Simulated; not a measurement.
# Neighbours in AgBr, shell by shell

AgBr, cubic, space group F4̄3m (No. 216); a = 6.029 Å. Cell and atoms were relaxed with LDA.

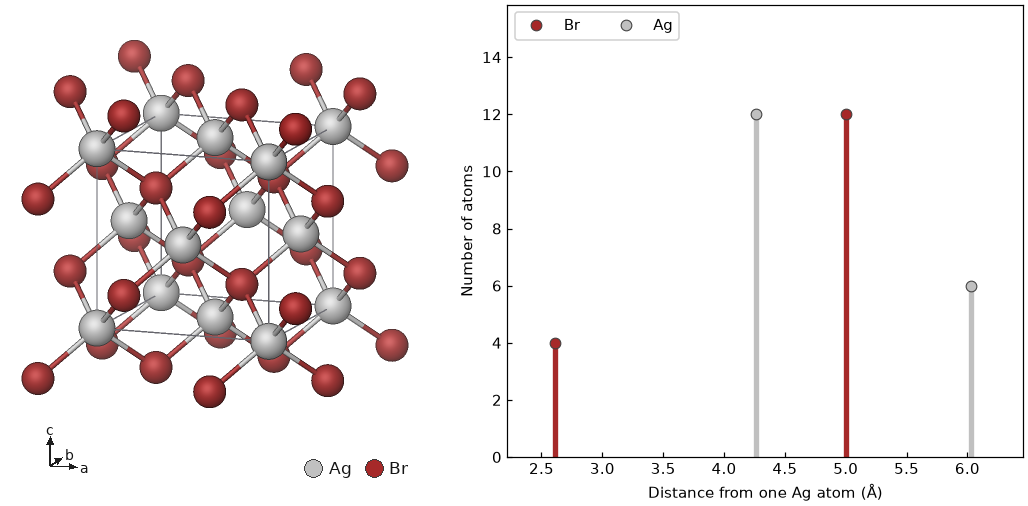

Counting outward from one Ag, the atoms come in shells: 4 Br at 2.61 Å, 12 Ag at 4.26 Å, 12 Br at 5.00 Å and 6 Ag at 6.03 Å. These are the distances at which a pair distribution function of the crystal peaks. The nearest other Ag atoms lie 4.26 Å away, 1.63 times as far as the first shell.

| distance (Å) | element | atoms |
| --- | --- | --- |
| 2.611 | Br | 4 |
| 4.263 | Ag | 12 |
| 4.999 | Br | 12 |
| 6.029 | Ag | 6 |

AgBr normally takes another structure (Fm3̄m).

Run time: 29 s on 4 threads of Intel Xeon at 2.50GHz (Skylake/Cascade Lake), shared host (cell relaxation, LDA, AgBr, 2 atoms, k-mesh 8×8×8, cutoff 1170.1 eV).
